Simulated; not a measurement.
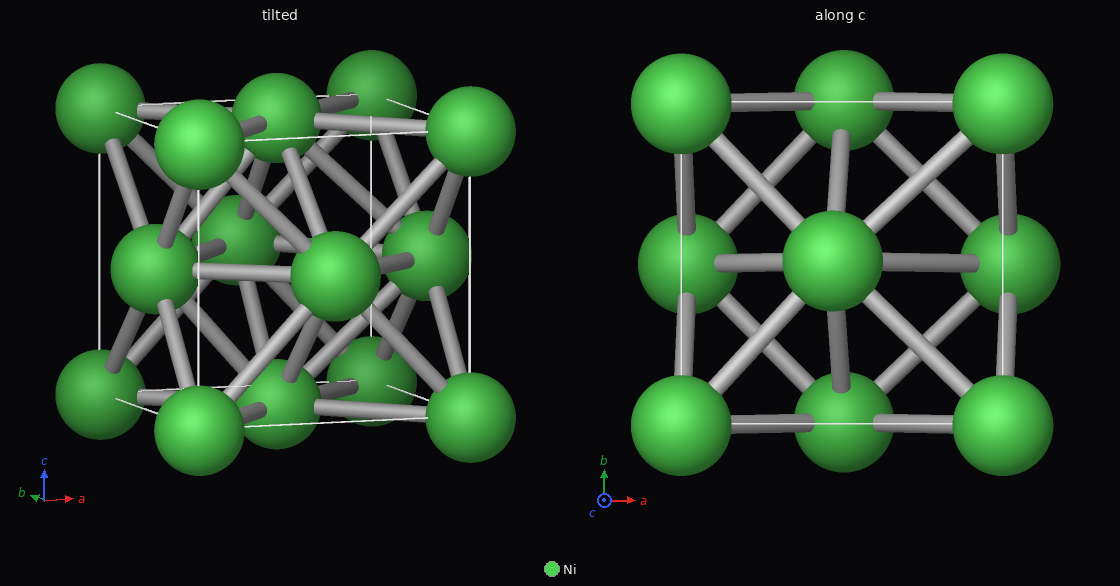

Crystal structure, ball-and-stick style, seen slightly off an axis and along the c axis. The unit cell is outlined; an atom on or near a face, edge or corner is repeated at each equivalent position. Cell: a = 3.463 Å, b = 3.463 Å, c = 3.463 Å, α = 90.00°, β = 90.00°, γ = 90.00°.

What is this?

The element is nickel. Its symmetry is the lowest possible, P1. It is a distorted form of a face-centred cubic structure, space group Fm-3m (No. 225) within 0.25 Å: face-centred cubic (Cu type). The cell holds four atoms.

Its origin is a structure as deposited in the Crystallography Open Database. The cell was then strained or its atoms displaced on purpose. It was set up as input for a calculation with the program.

The PBEsol single point behind this (4 atoms in its input) was stopped at its time limit after 99 s of wall time on one thread of Arm Neoverse V2, with a peak memory of 1.4 GiB. The host was shared, so the time is rough. The program was a development build.
